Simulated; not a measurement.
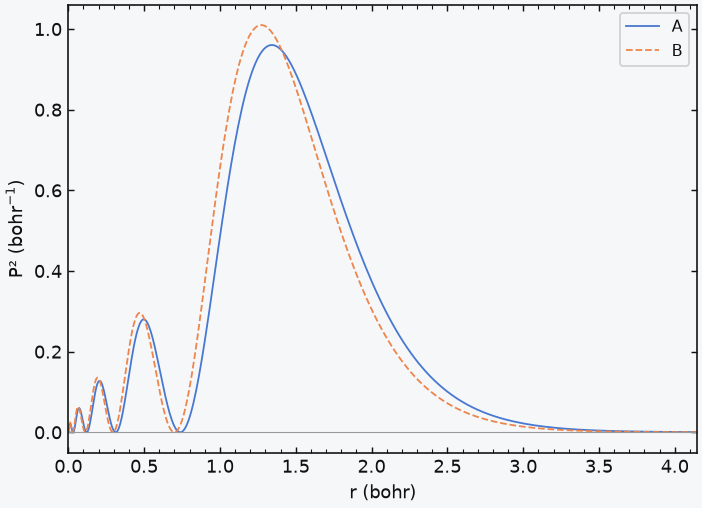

The promethium ion Pm³⁺ in [Xe] 4f4 was computed at two levels of relativity: the non-relativistic run; the scalar-relativistic run. Computed with the in-house radial solver. Models: non-relativistic Kohn-Sham, BLYP, spin-unpolarised, spherical densities, point nucleus and scalar-relativistic Kohn-Sham, BLYP, spin-unpolarised, spherical densities, finite nucleus.

The plot shows P² of the 5s orbital in both runs (large components where relativistic).

Which curve belongs to which run?

Answer. A is the non-relativistic run (⟨r⟩ = 1.48 bohr, eigenvalue −64.0 eV); B is the scalar-relativistic run (⟨r⟩ = 1.40 bohr, eigenvalue −69.1 eV). Relativity contracts s and p1/2 orbitals.

Cost: of two timed runs behind this, the shorter took 0.08 s of wall time and the longer 0.1 s, on one thread (processor not recorded).
